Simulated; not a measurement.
# PbSe: crystal structure

PbSe in the orthorhombic space group Cmcm, with a = 4.196 Å, b = 11.654 Å and c = 4.368 Å. This is the relaxed structure, by LDA.

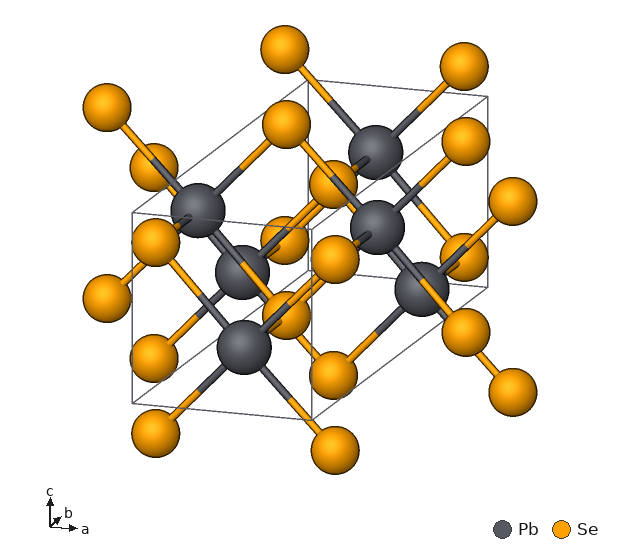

Thin lines mark the conventional cell. Atoms beyond the cell are drawn where they complete the neighbours of those inside.

Around each Pb lie five Se, at the corners of a distorted square pyramid, one at 2.80 Å and four at 3.03 Å. The PbSe₅ square pyramids share edges and corners with one another. Each Se is bound to five Pb. The bonds drawn link the atoms into layers; none run from one layer to the next.

With 4 formula units in a cell of 213.6 Å³ the density is 8.90 g/cm³. PbSe normally takes another structure (Fm3̄m).

Measured cost: 15 s on 4 threads of Arm Neoverse V2, shared host (cell relaxation, LDA, PbSe, 4 atoms, k-mesh 8×8×6, cutoff 420 eV).
